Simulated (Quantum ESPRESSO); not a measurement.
# Zone-centre vibrations of AgCl

Chlorargyrite (AgCl) in the cubic space group Fm3̄m; a = 5.600 Å. The modes were computed with PBE in Quantum ESPRESSO, at the computed lattice constants. Each line is drawn with a width of 4 cm⁻¹, chosen for the plot; the lines are those of transverse modes, and the longitudinal ones of polar modes lie higher.

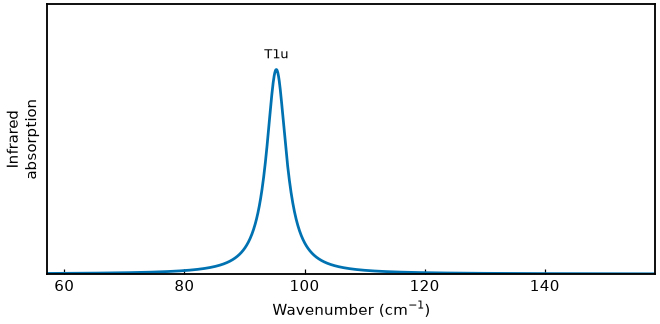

With two atoms in the primitive cell there are 3 optical modes. The two transverse ones lie at 95.3 cm⁻¹; the longitudinal one is lifted by its electric field.

Wall times in the study that this comes from, which may hold more runs than are used here (PBE, AgCl, 2 atoms, k-mesh 8×8×8, cutoff 82 Ry), on shared hosts:

| program | run | hardware | wall time |
| --- | --- | --- | --- |
| Quantum ESPRESSO's pw.x | SCF | 4 MPI ranks of Arm Neoverse V1 | 11 s |
| Quantum ESPRESSO's ph.x | phonons by linear response | 4 MPI ranks of Arm Neoverse V1 | 5.1 min |
| Quantum ESPRESSO's dynmat.x | zone-centre modes, IR and Raman | 1 thread of Arm Neoverse V1 | 0.46 s |

Each time is that of one step. Some steps read the files of earlier runs, which need not all be listed here.

[This study's Quantum ESPRESSO runs used version 7.5.]
